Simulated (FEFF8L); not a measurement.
# CeCu₂Ge₂: extended fine structure at the Ge K edge

CeCu₂Ge₂ in the tetragonal space group I4/mmm; a = 4.157 Å and c = 10.125 Å. The EXAFS of the Ge atoms was computed with FEFF from the structure: scattering paths within 5.5 Å, amplitude factor 1. Left: the oscillations, weighted by k². Right: the size of their Fourier transform over k from 3 to 14.5 1/Å. Ticks at the foot mark the neighbours' distances.

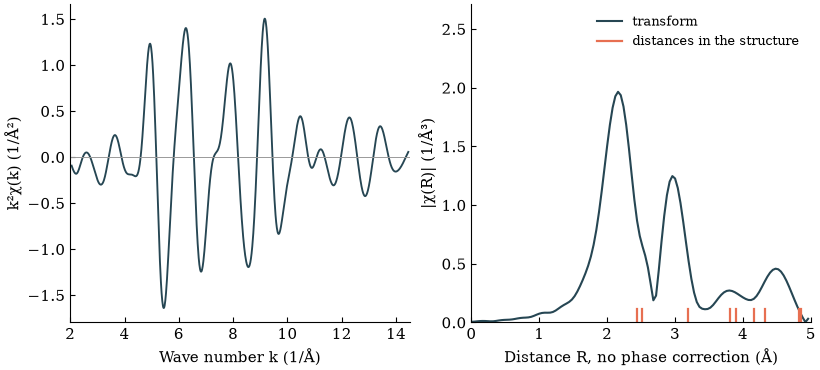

The transform's highest peak stands at 2.16 Å, 0.29 Å short of the nearest shell (four Cu at 2.44 Å and one Ge at 2.51 Å): without a phase correction peaks appear at too small a distance. Farther out follow four Ce at 3.20 Å, one Ce at 3.81 Å and four Ge at 3.90 Å. Thermal motion is put in for 300 K by a Debye model, whose Debye temperature of 310 K is assumed. One Debye temperature serves for all pairs, so stiff bonds are damped too much and soft ones too little. The cell is a computed one, so distances may differ a little from measured ones.

Measured cost: 39 s on 1 thread of Arm Neoverse N1, overloaded host (FEFF8L, EXAFS paths, CeCu2Ge2, core hole full).
